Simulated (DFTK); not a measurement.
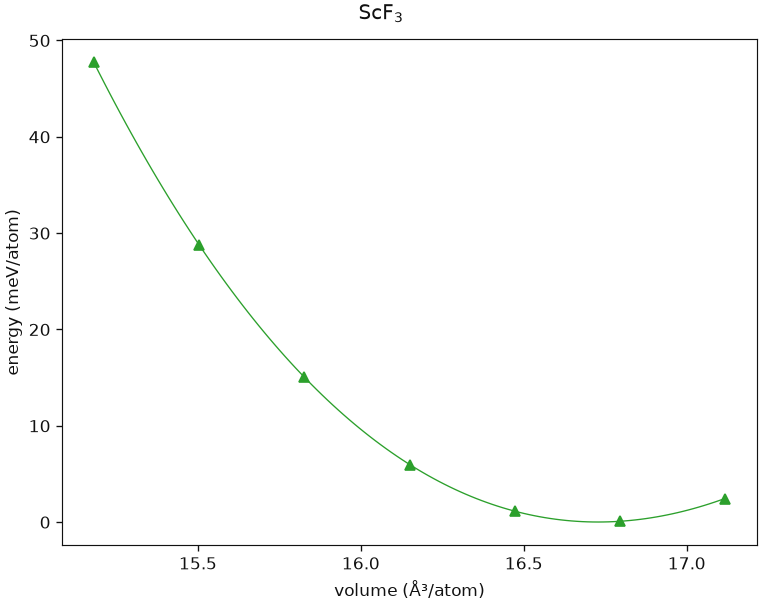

Plotted: energy against volume for ScF₃, space group Pm-3m (No. 221).

Structure:
```
CELL_PARAMETERS angstrom
4.01245 0.00000 0.00000
0.00000 4.01245 0.00000
0.00000 0.00000 4.01245
ATOMIC_POSITIONS crystal
Sc 0.00000 0.00000 0.00000
F 0.00000 0.00000 0.50000
F 0.00000 0.50000 0.00000
F 0.50000 0.00000 0.00000
```

Computed with DFTK 0.8.2: plane-wave DFT, no spin polarisation; energies at scaled volumes of the given cell, shape and fractions fixed, counted from the fit's minimum, third-order Birch-Murnaghan fit. Level: PBE.

```json
{"setting": "k mesh", "value": "7×7×7"}
{"setting": "occupations", "value": "Fermi–Dirac"}
{"setting": "smearing width", "value": "0.05 eV"}
{"setting": "potentials", "value": "dojo.nc.sr.pbe.v0_4_1.standard"}
{"setting": "wave cutoff", "value": "1143 eV"}
```

Question: What equilibrium volume and bulk modulus follow from the curve?

Answer: A third-order Birch–Murnaghan fit gives V0 = 16.73 Å³/atom, B0 = 89.9 GPa and B′ = 4.3.

The PBE equation of state behind this (4 atoms in its input) took 23 min of wall time on one thread of Intel Xeon Platinum 8375C (Ice Lake). The command was `julia --threads=1 run.jl`. The host was shared with other jobs.
